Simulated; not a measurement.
# Neighbours in LiPF₆, shell by shell

LiPF₆ (space group R3̄, No. 148), a = 4.962 Å and c = 12.706 Å. The picture shows the structure after relaxing cell and atoms with PBEsol.

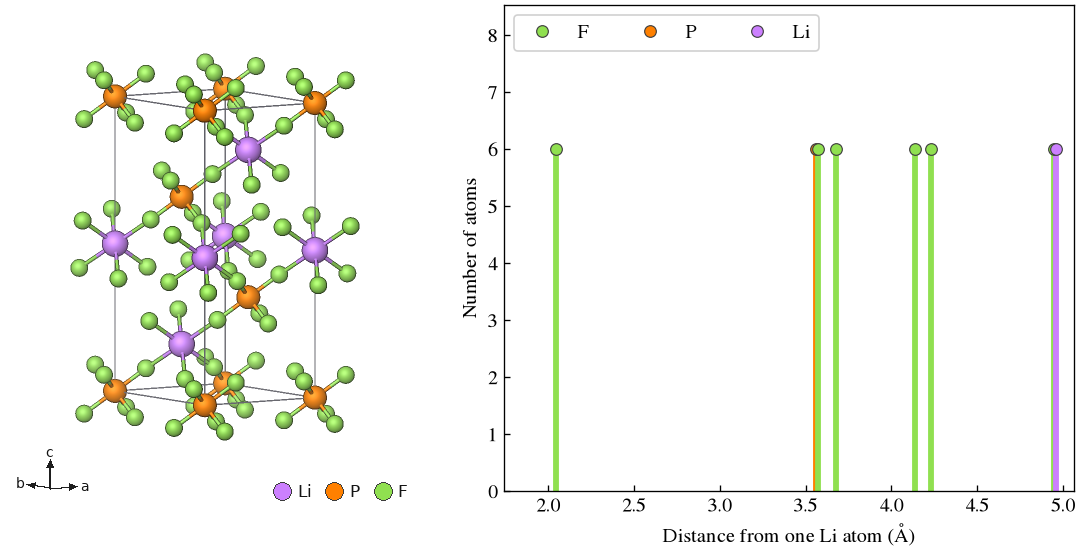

Counting outward from one Li, the atoms come in shells: 6 F at 2.05 Å, 6 P at 3.56 Å, 6 F at 3.57 Å and 6 F at 3.68 Å. A pair distribution function has its peaks at these distances, each broadened by the atoms' motion. The nearest other Li atoms lie 4.96 Å away, 2.42 times as far as the first shell.

| distance (Å) | element | atoms |
| --- | --- | --- |
| 2.048 | F | 6 |
| 3.562 | P | 6 |
| 3.573 | F | 6 |
| 3.678 | F | 6 |
| 4.137 | F | 6 |
| 4.229 | F | 6 |
| 4.946 | F | 6 |
| 4.962 | Li | 6 |

The run says nothing on whether this crystal structure is the stable one.

Measured cost: 6.5 s on 4 threads of Arm Neoverse V1, shared host (cell relaxation, PBEsol, LiPF6, 8 atoms, k-mesh 4×4×4, cutoff 420 eV).
